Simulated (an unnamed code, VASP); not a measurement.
# Cross-check of VSb2 between VASP and the unnamed code

One calculation is typed for both programs; each brings its own data sets and cutoff. How far apart do they land?

Method: plane waves, with VASP 6.6.1 beside it; zone-centre phonons at LDA, DFT+U, in the unnamed code.

### 1. The starting structure

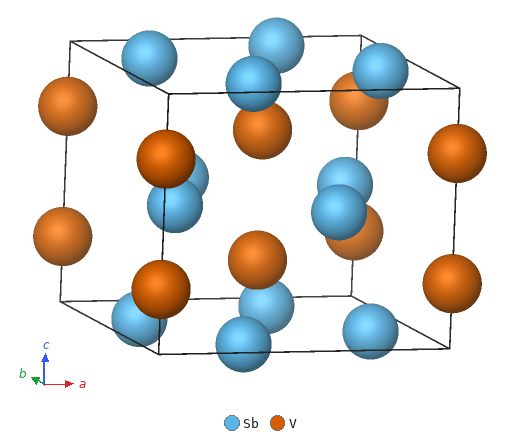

Start, viewed slightly off an axis; antimony blue, vanadium orange. This picture shows the conventional cell, with its axes. Some periodic images of atoms are drawn too.

Coordinates:

```xyz
6
Lattice="-3.2769 3.2769 2.8183 3.2769 -3.2769 2.8183 3.2769 3.2769 -2.8183" Properties=species:S:1:pos:R:3 pbc="T T T"
Sb    1.0190    2.2579    2.8183
Sb    2.2579   -1.0190    2.8183
Sb    2.2579    1.0190    0.0000
Sb    1.0190    4.2959    0.0000
V     0.0000    0.0000    4.2274
V     0.0000    0.0000    1.4091
```

### 2. VASP: zone-centre phonons, LDA, DFT+U

Second derivatives magnify differences that forces hide, and they need a tight electronic threshold.

Lines of VASP's logs that name or quote its potential files are left out.

The input, INCAR:

```
SYSTEM = VSb2
PREC = Accurate
ENCUT = 450
EDIFF = 1E-08
NELM = 100
ISMEAR = 1
SIGMA = 0.15
LREAL = .FALSE.
ALGO = Normal
GGA = CA
NBANDS = 32
ISPIN = 2
MAGMOM = 0 0 0 0 2 2
LDAU = .TRUE.
LDAUTYPE = 2
LDAUL = -1 2
LDAUU = 0 3.25
LDAUJ = 0 0
LDAUPRINT = 1
LASPH = .TRUE.
LMAXMIX = 4
LORBIT = 11
LWAVE = .FALSE.
LCHARG = .FALSE.
KPAR = 4
IBRION = 6
NFREE = 2
POTIM = 0.015
NSW = 1
ISIF = 2
```

The input, POSCAR:

```
VSb2
1.0
   -3.2769000000      3.2769000000      2.8183000000
    3.2769000000     -3.2769000000      2.8183000000
    3.2769000000      3.2769000000     -2.8183000000
Sb V
4 2
Direct
    0.8445136755      0.6554863245      0.5000000000
    0.3445136755      0.8445136755      0.1890273510
    0.1554863245      0.3445136755      0.5000000000
    0.6554863245      0.1554863245      0.8109726490
    0.7500000000      0.7500000000      0.0000000000
    0.2500000000      0.2500000000      0.0000000000
```

The input, KPOINTS:

```
Automatic mesh
0
Gamma
8 8 8
0 0 0
```

The projector-augmented-wave data sets are Sb and V_sv (LDA family, release 64).

On the command line:

```sh
mpirun -np 4 vasp_std
```

Numbers of over 12 decimals in the logs are rounded to 6 here.

The program printed:

```text
[banner, memory and clock lines left out]
running    4 mpi-ranks, on    1 nodes
 distrk:  each k-point on    1 cores,    4 groups
 distr:  one band on    1 cores,    1 groups

 POSCAR found type information on POSCAR SbV
 POSCAR found :  2 types and       6 ions
 LDA part: xc-table for (Slater(with rela. corr.)+CA(PZ))
 , standard interpolation
 POSCAR, INCAR and KPOINTS ok, starting setup
 FFT: planning ... GRIDC
 FFT: planning ... GRID_SOFT
 FFT: planning ... GRID
 WAVECAR not read
 entering main loop
       N       E                     dE             d eps       ncg     rms          rms(c)
DAV:   1     0.416675978650E+03    0.41668E+03   -0.21256E+04  8920   0.118E+03
DAV:   2    -0.900206782336E+01   -0.42568E+03   -0.40646E+03  8688   0.353E+02
DAV:   3    -0.354273442702E+02   -0.26425E+02   -0.25365E+02  9832   0.871E+01
DAV:   4    -0.360458235670E+02   -0.61848E+00   -0.61404E+00  9528   0.136E+01
DAV:   5    -0.360572397570E+02   -0.11416E-01   -0.11401E-01  9896   0.189E+00    0.254E+01
DAV:   6    -0.402050829611E+02   -0.41478E+01   -0.70301E+01 10224   0.514E+01    0.268E+01
DAV:   7    -0.332464975073E+02    0.69586E+01   -0.41580E+01  9984   0.470E+01    0.102E+01
DAV:   8    -0.331557439601E+02    0.90754E-01   -0.26233E+00  8648   0.786E+00    0.382E+00
DAV:   9    -0.331365204475E+02    0.19224E-01   -0.47279E-01  9816   0.398E+00    0.159E+00
DAV:  10    -0.331517594878E+02   -0.15239E-01   -0.33033E-02  9376   0.116E+00    0.965E-01
DAV:  11    -0.331695874587E+02   -0.17828E-01   -0.37105E-02  9632   0.101E+00    0.372E-01
DAV:  12    -0.331717791641E+02   -0.21917E-02   -0.50326E-03  9552   0.350E-01    0.192E-01
DAV:  13    -0.331725060411E+02   -0.72688E-03   -0.92965E-04  9984   0.117E-01    0.911E-02
DAV:  14    -0.331726648252E+02   -0.15878E-03   -0.29317E-04  9704   0.765E-02    0.436E-02
DAV:  15    -0.331726954832E+02   -0.30658E-04   -0.73167E-05  9528   0.410E-02    0.209E-02
DAV:  16    -0.331727134565E+02   -0.17973E-04   -0.29346E-05  9608   0.205E-02    0.221E-02
DAV:  17    -0.331727228741E+02   -0.94176E-05   -0.15674E-05  9752   0.156E-02    0.190E-02
DAV:  18    -0.331727327968E+02   -0.99226E-05   -0.75709E-05  9560   0.355E-02    0.768E-03
DAV:  19    -0.331727335022E+02   -0.70541E-06   -0.56914E-06  8840   0.123E-02    0.501E-03
DAV:  20    -0.331727337138E+02   -0.21164E-06   -0.57982E-07  9848   0.311E-03    0.210E-03
DAV:  21    -0.331727338514E+02   -0.13757E-06   -0.69119E-07  9336   0.343E-03    0.125E-03
DAV:  22    -0.331727338889E+02   -0.37480E-07   -0.21368E-07  8752   0.187E-03    0.402E-04
DAV:  23    -0.331727338977E+02   -0.88767E-08   -0.19851E-08  6880   0.653E-04
   1 F= -.33172734E+02 E0= -.33172044E+02  d E =-.206995E-02  mag=     1.6745
[...]
2 F= -.33171876E+02 E0= -.33171175E+02  d E =-.210278E-02  mag=     1.6675
[...]
4 F= -.33172249E+02 E0= -.33171559E+02  d E =-.207015E-02  mag=     1.6744
[...]
5 F= -.33172249E+02 E0= -.33171559E+02  d E =-.207035E-02  mag=     1.6743
[...]
6 F= -.33171823E+02 E0= -.33171132E+02  d E =-.207353E-02  mag=     1.6752
[...]
7 F= -.33171823E+02 E0= -.33171132E+02  d E =-.207355E-02  mag=     1.6751
[...]
8 F= -.33172169E+02 E0= -.33171477E+02  d E =-.207699E-02  mag=     1.6747
 Finite differences progress:
  Degree of freedom:   4/  4
  Displacement:        1/  2
  Total:               7/  8
 bond charge predicted
       N       E                     dE             d eps       ncg     rms          rms(c)
DAV:   1    -0.331357402901E+02    0.36429E-01   -0.40479E+00 12816   0.267E+01    0.626E-01
DAV:   2    -0.331721764267E+02   -0.36436E-01   -0.36571E-01 10720   0.341E+00    0.382E-01
DAV:   3    -0.331735172360E+02   -0.13408E-02   -0.12863E-02 13592   0.105E+00    0.452E-01
DAV:   4    -0.331722562959E+02    0.12609E-02   -0.50772E-03 13360   0.661E-01    0.171E-01
DAV:   5    -0.331722320574E+02    0.24239E-04   -0.89698E-04 12936   0.264E-01    0.102E-01
DAV:   6    -0.331721706631E+02    0.61394E-04   -0.41772E-04 13208   0.157E-01    0.359E-02
DAV:   7    -0.331721691513E+02    0.15117E-05   -0.31123E-05 12312   0.477E-02    0.135E-02
DAV:   8    -0.331721688493E+02    0.30199E-06   -0.52660E-06 12272   0.161E-02    0.604E-03
DAV:   9    -0.331721692212E+02   -0.37192E-06   -0.92356E-07 12896   0.790E-03    0.226E-03
DAV:  10    -0.331721693768E+02   -0.15558E-06   -0.33021E-07 12912   0.382E-03    0.205E-03
DAV:  11    -0.331721695245E+02   -0.14772E-06   -0.36226E-07 11368   0.314E-03    0.205E-03
DAV:  12    -0.331721696115E+02   -0.86988E-07   -0.14891E-07 10440   0.194E-03    0.216E-03
DAV:  13    -0.331721694661E+02    0.14543E-06   -0.46852E-07 11936   0.419E-03    0.191E-03
DAV:  14    -0.331721693449E+02    0.12122E-06   -0.55014E-07 12000   0.419E-03    0.162E-03
DAV:  15    -0.331721691249E+02    0.22000E-06   -0.60560E-06 14408   0.139E-02    0.103E-03
DAV:  16    -0.331721691459E+02   -0.21066E-07   -0.12288E-06 13232   0.568E-03    0.834E-04
DAV:  17    -0.331721691520E+02   -0.60481E-08   -0.36942E-08  9192   0.153E-03
   9 F= -.33172169E+02 E0= -.33171477E+02  d E =-.207711E-02  mag=     1.6745
 Finite differences progress:
  Degree of freedom:   4/  4
  Displacement:        2/  2
  Total:               8/  8
```

Hardware: 4 MPI ranks of Intel Xeon 6975P-C (Granite Rapids), shared host.

OUTCAR, selected parts (step 2):

```text
ion  position               nearest neighbor table
   1  0.845  0.655  0.500-   6 2.85   5 2.85   5 2.85   6 2.85   3 2.88   3 3.32   3 3.32   2 3.48
                             4 3.48   4 3.48   2 3.48   2 3.50   4 3.50   2 3.50   4 3.50
   2  0.345  0.845  0.189-   6 2.85   5 2.85   5 2.85   6 2.85   4 2.88   4 3.32   4 3.32   3 3.48
                             1 3.48   1 3.48   3 3.48   1 3.50   3 3.50   1 3.50   3 3.50
   3  0.155  0.345  0.500-   5 2.85   6 2.85   6 2.85   5 2.85   1 2.88   1 3.32   1 3.32   2 3.48
                             4 3.48   4 3.48   2 3.48   2 3.50   4 3.50   4 3.50   2 3.50
   4  0.655  0.155  0.811-   6 2.85   5 2.85   5 2.85   6 2.85   2 2.88   2 3.32   2 3.32   3 3.48
                             1 3.48   1 3.48   3 3.48   1 3.50   3 3.50   1 3.50   3 3.50
   5  0.750  0.750  0.000-   6 2.82   6 2.82   3 2.85   1 2.85   3 2.85   1 2.85   2 2.85   4 2.85
                             4 2.85   2 2.85
   6  0.250  0.250  0.000-   5 2.82   5 2.82   1 2.85   3 2.85   1 2.85   3 2.85   4 2.85   2 2.85
                             4 2.85   2 2.85

  LATTYP: Found a body centered tetragonal cell.
 ALAT       =     6.5538000000
 C/A-ratio  =     0.8600506576

 Subroutine GETGRP returns: Found 16 space group operations
 (whereof  8 operations were pure point group operations)

The static configuration has the point symmetry C_4h.
 The point group associated with its full space group is D_4h.

 Found     59 irreducible k-points:

   k-points           NKPTS =     59   k-points in BZ     NKDIM =     59   number of bands    NBANDS=     32

   dimension x,y,z NGX =    40 NGY =   40 NGZ =   40
   dimension x,y,z NGXF=    80 NGYF=   80 NGZF=   80

   ENCUT  =  450.0 eV  33.07 Ry    5.75 a.u.   9.38  9.38  9.38*2*pi/ulx,y,z

   NELECT =      46.0000    total number of electrons

 k-points in reciprocal lattice and weights: Automatic mesh
   0.00000000  0.00000000  0.00000000       0.002
   0.12500000  0.00000000  0.00000000       0.016
   0.25000000  0.00000000  0.00000000       0.016
   0.37500000  0.00000000  0.00000000       0.016
   0.50000000  0.00000000  0.00000000       0.008
   0.12500000  0.12500000  0.00000000       0.016
   0.25000000  0.12500000  0.00000000       0.031
   0.37500000  0.12500000 -0.00000000       0.031
   0.50000000  0.12500000  0.00000000       0.031
[...]
-0.37500000 -0.37500000  0.37500000       0.004
   0.50000000  0.50000000  0.50000000       0.002

atom =   5  type =  2  l = 2

 onsite density matrix

spin component  1

  0.5308  0.0000 -0.0000 -0.0000  0.0033
  0.0000  0.2260  0.0000 -0.0000 -0.0000
[...]
total drift:                               -0.000000     -0.000000     -0.000329

  FREE ENERGIE OF THE ION-ELECTRON SYSTEM (eV)
  ---------------------------------------------------
  free  energy   TOTEN  =       -33.1721691520 eV

  energy  without entropy=      -33.1700920372  energy(sigma->0) =      -33.17147678

 Eigenvectors and eigenvalues of the dynamical matrix
 ----------------------------------------------------

   1 f  =    6.747597 THz    42.396399 2PiTHz  225.075594 cm-1    27.905804 meV
             X         Y         Z           dx          dy          dz
      1.019026  2.257874  2.818300     0.000000   -0.000000   -0.060347
      2.257874 -1.019026  2.818300     0.000000   -0.000000    0.177314
      2.257874  1.019026  0.000000     0.000000    0.000000    0.060347
      1.019026  4.295926  0.000000     0.000000   -0.000000   -0.177314
      0.000000  0.000000  4.227450     0.301090   -0.611770    0.000000
      0.000000  0.000000  1.409150    -0.301090    0.611770   -0.000000

   2 f  =    6.747597 THz    42.396399 2PiTHz  225.075594 cm-1    27.905804 meV
             X         Y         Z           dx          dy          dz
      1.019026  2.257874  2.818300     0.000000    0.000000   -0.177314
      2.257874 -1.019026  2.818300     0.000000    0.000000   -0.060347
      2.257874  1.019026  0.000000     0.000000    0.000000    0.177314
      1.019026  4.295926  0.000000    -0.000000    0.000000    0.060347
      0.000000  0.000000  4.227450    -0.611770   -0.301090   -0.000000
      0.000000  0.000000  1.409150     0.611770    0.301090    0.000000

   3 f  =    6.582424 THz    41.358593 2PiTHz  219.566047 cm-1    27.222708 meV
             X         Y         Z           dx          dy          dz
      1.019026  2.257874  2.818300     0.194538    0.230155    0.000000
      2.257874 -1.019026  2.818300     0.005063    0.123095    0.000000
      2.257874  1.019026  0.000000     0.194538    0.230155   -0.000000
      1.019026  4.295926  0.000000     0.005063    0.123095   -0.000000
      0.000000  0.000000  4.227450    -0.308791   -0.546493   -0.000000
      0.000000  0.000000  1.409150    -0.308791   -0.546493    0.000000

   4 f  =    6.582424 THz    41.358593 2PiTHz  219.566047 cm-1    27.222708 meV
             X         Y         Z           dx          dy          dz
      1.019026  2.257874  2.818300    -0.123095    0.005063   -0.000000
      2.257874 -1.019026  2.818300    -0.230155    0.194538    0.000000
      2.257874  1.019026  0.000000    -0.123095    0.005063   -0.000000
      1.019026  4.295926  0.000000    -0.230155    0.194538   -0.000000
      0.000000  0.000000  4.227450     0.546493   -0.308791   -0.000000
      0.000000  0.000000  1.409150     0.546493   -0.308791    0.000000

   5 f  =    6.303023 THz    39.603060 2PiTHz  210.246209 cm-1    26.067196 meV
             X         Y         Z           dx          dy          dz
      1.019026  2.257874  2.818300    -0.171467   -0.171467   -0.000000
      2.257874 -1.019026  2.818300    -0.171467    0.171467   -0.000000
      2.257874  1.019026  0.000000     0.171467    0.171467   -0.000000
      1.019026  4.295926  0.000000     0.171467   -0.171467   -0.000000
      0.000000  0.000000  4.227450    -0.000000   -0.000000   -0.618383
      0.000000  0.000000  1.409150    -0.000000    0.000000    0.618383

   6 f  =    5.354443 THz    33.642957 2PiTHz  178.604991 cm-1    22.144187 meV
             X         Y         Z           dx          dy          dz
      1.019026  2.257874  2.818300    -0.353553    0.353553    0.000000
      2.257874 -1.019026  2.818300    -0.353553   -0.353553    0.000000
      2.257874  1.019026  0.000000     0.353553   -0.353553   -0.000000
      1.019026  4.295926  0.000000     0.353553    0.353553    0.000000
      0.000000  0.000000  4.227450     0.000000   -0.000000    0.000000
      0.000000  0.000000  1.409150    -0.000000    0.000000    0.000000

   7 f  =    4.989204 THz    31.348095 2PiTHz  166.421943 cm-1    20.633682 meV
             X         Y         Z           dx          dy          dz
      1.019026  2.257874  2.818300    -0.353553    0.353553    0.000000
      2.257874 -1.019026  2.818300     0.353553    0.353553   -0.000000
      2.257874  1.019026  0.000000     0.353553   -0.353553    0.000000
      1.019026  4.295926  0.000000    -0.353553   -0.353553   -0.000000
      0.000000  0.000000  4.227450     0.000000   -0.000000    0.000000
      0.000000  0.000000  1.409150    -0.000000   -0.000000    0.000000

   8 f  =    4.294011 THz    26.980064 2PiTHz  143.232777 cm-1    17.758593 meV
             X         Y         Z           dx          dy          dz
      1.019026  2.257874  2.818300    -0.000000   -0.000000    0.208359
      2.257874 -1.019026  2.818300    -0.000000    0.000000    0.208359
      2.257874  1.019026  0.000000     0.000000   -0.000000    0.208359
      1.019026  4.295926  0.000000     0.000000   -0.000000    0.208359
      0.000000  0.000000  4.227450     0.000000    0.000000   -0.642785
      0.000000  0.000000  1.409150    -0.000000    0.000000   -0.642785

   9 f  =    3.503317 THz    22.011991 2PiTHz  116.858083 cm-1    14.488549 meV
             X         Y         Z           dx          dy          dz
      1.019026  2.257874  2.818300     0.230282    0.383044    0.000000
      2.257874 -1.019026  2.818300    -0.305736   -0.432629    0.000000
      2.257874  1.019026  0.000000     0.230282    0.383044   -0.000000
      1.019026  4.295926  0.000000    -0.305736   -0.432629   -0.000000
      0.000000  0.000000  4.227450     0.117014    0.076896    0.000000
      0.000000  0.000000  1.409150     0.117014    0.076896   -0.000000

  10 f  =    3.503317 THz    22.011991 2PiTHz  116.858083 cm-1    14.488549 meV
             X         Y         Z           dx          dy          dz
      1.019026  2.257874  2.818300    -0.432629    0.305736   -0.000000
      2.257874 -1.019026  2.818300     0.383044   -0.230282    0.000000
      2.257874  1.019026  0.000000    -0.432629    0.305736    0.000000
      1.019026  4.295926  0.000000     0.383044   -0.230282   -0.000000
      0.000000  0.000000  4.227450     0.076896   -0.117014    0.000000
      0.000000  0.000000  1.409150     0.076896   -0.117014   -0.000000

  11 f  =    3.286626 THz    20.650479 2PiTHz  109.630039 cm-1    13.592386 meV
             X         Y         Z           dx          dy          dz
      1.019026  2.257874  2.818300    -0.309191   -0.309191    0.000000
      2.257874 -1.019026  2.818300    -0.309191    0.309191   -0.000000
      2.257874  1.019026  0.000000     0.309191    0.309191   -0.000000
      1.019026  4.295926  0.000000     0.309191   -0.309191    0.000000
      0.000000  0.000000  4.227450    -0.000000   -0.000000    0.342933
      0.000000  0.000000  1.409150    -0.000000    0.000000   -0.342933

  12 f  =    2.993126 THz    18.806367 2PiTHz   99.839944 cm-1    12.378570 meV
             X         Y         Z           dx          dy          dz
      1.019026  2.257874  2.818300     0.353553    0.353553    0.000000
      2.257874 -1.019026  2.818300    -0.353553    0.353553   -0.000000
      2.257874  1.019026  0.000000    -0.353553   -0.353553    0.000000
      1.019026  4.295926  0.000000     0.353553   -0.353553   -0.000000
      0.000000  0.000000  4.227450     0.000000   -0.000000    0.000000
      0.000000  0.000000  1.409150    -0.000000   -0.000000    0.000000

  13 f  =    2.966547 THz    18.639367 2PiTHz   98.953370 cm-1    12.268649 meV
             X         Y         Z           dx          dy          dz
      1.019026  2.257874  2.818300     0.000000    0.000000    0.412572
      2.257874 -1.019026  2.818300    -0.000000    0.000000    0.542865
      2.257874  1.019026  0.000000    -0.000000   -0.000000   -0.412572
      1.019026  4.295926  0.000000     0.000000   -0.000000   -0.542865
      0.000000  0.000000  4.227450    -0.185584    0.025308    0.000000
      0.000000  0.000000  1.409150     0.185584   -0.025308   -0.000000
    [... 42 further lines ...]
      1.019026  4.295926  0.000000     0.000000    0.000000   -0.454518
      0.000000  0.000000  4.227450     0.000000    0.000000   -0.294664
      0.000000  0.000000  1.409150     0.000000    0.000000   -0.294664

 ELASTIC MODULI CONTR FROM IONIC RELAXATION (kBar)
 Direction    XX          YY          ZZ          XY          YZ          ZX
 --------------------------------------------------------------------------------
 XX         -10.6176    -10.4400     -7.3803     -0.0000      0.0000      0.0000
 YY         -10.4400    -10.6176     -7.3803     -0.0000      0.0000      0.0000
 ZZ          -7.3803     -7.3803     -5.1733     -0.0000      0.0000      0.0000
 XY          -0.0000     -0.0000     -0.0000    -54.4644      0.0000      0.0000
 YZ           0.0000      0.0000      0.0000      0.0000    -37.4596      0.0000
 ZX           0.0000      0.0000     -0.0000      0.0000      0.0000    -37.4611
 --------------------------------------------------------------------------------

 total charge
# of ion       s       p       d       tot
------------------------------------------
    1        1.165   1.256   0.061   2.482
    2        1.165   1.256   0.061   2.482
    3        1.165   1.256   0.061   2.482
    4        1.165   1.256   0.061   2.482
    5        2.222   6.159   3.080  11.461
    6        2.222   6.159   3.080  11.461
--------------------------------------------------
tot          9.106  17.341   6.405  32.852

 magnetization (x)
# of ion       s       p       d       tot
------------------------------------------
    1       -0.007  -0.053   0.003  -0.057
    2       -0.007  -0.053   0.003  -0.057
    3       -0.007  -0.053   0.003  -0.057
    4       -0.007  -0.053   0.003  -0.057
    5        0.010   0.006   0.930   0.946
    6        0.010   0.006   0.930   0.946
--------------------------------------------------
tot         -0.008  -0.201   1.872   1.663
```

(Part 1 of 2 ends here.)

[Lines on the potential files, build, host, timing and source positions are cut from VASP's logs without a mark.]

[Logs are printed without paths, hosts, clocks, repeated set-up lines and the standing remarks that a program may print on its own settings, such as how far it seeks lower states.]

[Hosts, paths, dates, database ids (printed as entryN), source tags and the programs' standing remarks are cut or masked in the printed files.]
